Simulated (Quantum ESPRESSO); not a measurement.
# Atoms in V₂O₃

Karelianite (V₂O₃), trigonal, space group R3̄c (No. 167), a = 4.773 Å and c = 14.056 Å. This is the relaxed structure, by PBEsol with D3(BJ) dispersion in Quantum ESPRESSO.

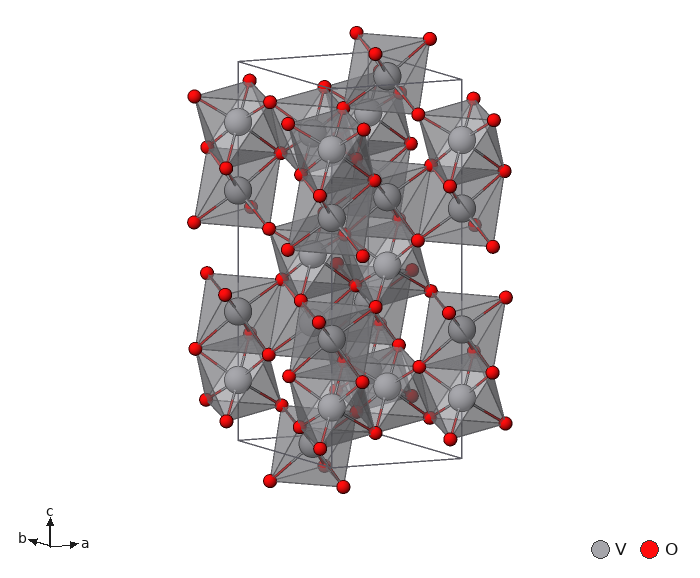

The V atoms sit inside the shaded polyhedra. The frame is the conventional cell. Atoms beyond the cell are drawn where they complete the neighbours of those inside.

Each V has six O neighbours, 1.93–2.01 Å away, at the corners of an octahedron. The VO₆ octahedra share faces, edges and corners with one another. Each O is bound to four V. The bonds link all atoms into one three-dimensional net.

With 6 formula units in a cell of 277.3 Å³ the density is 5.38 g/cm³.

Run time: 18 min on 4 MPI ranks of Arm Neoverse V2, shared host (Quantum ESPRESSO's pw.x, cell relaxation, PBEsol+D3(BJ), spin-polarised, V2O3, 10 atoms, k-mesh 6×6×6, cutoff 612.3 eV).

[This study's Quantum ESPRESSO runs used version 7.5.]
